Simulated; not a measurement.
## C (Fd-3m, 2 atoms in the cell): pressure against volume, fitted and tested on a withheld row

System: C (Fd-3m, 2 atoms in the cell), 2 C in the cell. From the study “Phonons of C (Fd-3m, 2 atoms in the cell) against volume”.

Method: DFT PBE, scalar-relativistic, plane waves, PAW; PAW set soft_1. Settings shared by all rows: cutoff 420 eV, 12×12×12 k-mesh. Only the zone centre was solved, so an instability at another wavevector cannot show here.

Each row is one cell with its response, relaxed at fixed volume as far as symmetry leaves anything free; energies are extrapolated to zero smearing, and E0 is that at rest; shape and atoms are relaxed in each cell where symmetry leaves them free.

Computed values, one withheld:

```csv
volume (Å³/atom),pressure (GPa)
5.1257,55.31
5.2396,42.06
5.3535,30.01
5.4674,19.04
5.5813,9.07
5.6382,?
5.6952,0.00
5.8091,-8.26
5.923,-15.78
6.0369,-22.61
```

**Question.** Choose a law, fit it, and give the withheld pressure (volume = 5.6382 Å³/atom).

**Law.** The bulk modulus is B = −dP/d ln V, and it changes with volume, so the pressure is fitted as a parabola in u = ln(V/5.6382). In symbols, P = c0 + c1 u + c2 u², with pressure in GPa.

**Fit.** Least squares on 9 rows gives c0 = 4.388, c1 = -452.029 and c2 = 853.152.

```csv
volume (Å³/atom),u,computed,fit,computed − fit
5.1257,-0.095298,55.31,55.213,0.097
5.2396,-0.07332,42.06,42.117,-0.057
5.3535,-0.051814,30.01,30.100,-0.090
5.4674,-0.030762,19.04,19.100,-0.060
5.5813,-0.010143,9.07,9.061,0.009
5.6952,0.010059,0.00,-0.073,0.073
5.8091,0.029861,-8.26,-8.349,0.089
5.923,0.049278,-15.78,-15.815,0.035
6.0369,0.068326,-22.61,-22.514,-0.096
```

At V = 5.6382, where u = 0, the slope gives B = −dP/d ln V = 452 GPa. The fit crosses zero pressure at u = 0.00989, V = 5.694 Å³/atom.

**Prediction.** At volume = 5.6382 Å³/atom, u = 0, so the law predicts 4.388 GPa. The computed value is 4.43 GPa, 0.042 above the prediction. The row lies between fitted rows, so this is an interpolation. The miss is smaller than the rms residual of the fit, 0.073.

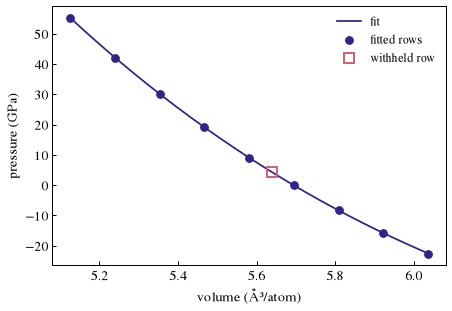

The rows, the fitted law and the withheld row.

Measured cost of this study's runs, whether or not they are used above (PBE, C, 2 atoms, k-mesh 12×12×12, cutoff 420 eV), all on 4 threads of AMD EPYC 7B13 (Zen 3), shared host:

| run | runs | wall time |
| --- | --- | --- |
| cell relaxation | 2 | 0.73 to 0.88 s each |
| DFPT phonons and Raman tensors | 1 | 17 s |
| SCF | 9 | 0.24 to 0.28 s each |
| DFPT phonons | 9 | 5 to 5.5 s each |

[Logs are printed without paths, hosts, clocks, repeated set-up lines and the standing remarks that a program may print on its own settings, such as how far it seeks lower states.]

[Hosts, paths, dates, database ids (printed as entryN), source tags and the programs' standing remarks are cut or masked in the printed files.]
